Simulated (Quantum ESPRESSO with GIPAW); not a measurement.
# ¹H NMR spectrum of NaOH, calculated

NaOH in the orthorhombic space group Cmcm. Shieldings were computed by the GIPAW method with LDA in Quantum ESPRESSO, after the atoms had been relaxed with PBEsol-D3(BJ) in the given cell. Shifts (zero: tetramethylsilane) follow from the shieldings by a line fitted to 7 measured values of other solids, which scatter about it by 0.6 ppm. The spectrum is drawn from the tensors for spinning at 40 kHz in 18.8 T, with lines 0.50 ppm wide; couplings between nuclei are left out.

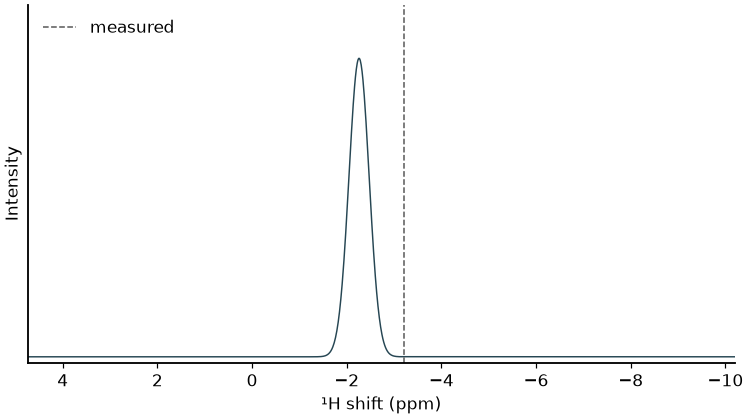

All H atoms are equivalent, each with one O at 0.97 Å.

Measured shift (dashed): −3.2 ppm, in “Computational and Experimental 1H-NMR Study of Hydrated Mg-Based Minerals” (2020, PMC7070456), which quotes earlier work. The calculation misses it by 0.9 ppm.

Wall times in the study that this comes from, which may hold more runs than are used here (LDA, NaHO, 6 atoms, k-mesh 7×7×7, cutoff 75 Ry), all on 4 MPI ranks of Intel Xeon 6975P-C (Granite Rapids), shared host:

| program | run | wall time |
| --- | --- | --- |
| Quantum ESPRESSO's pw.x | SCF | 46 s |
| Quantum ESPRESSO's gipaw.x | NMR shieldings | 8.2 min |

Each time is that of one step. Some steps read the files of earlier runs, which need not all be listed here.

[This study's Quantum ESPRESSO runs used a patched development version (8.0dev).]
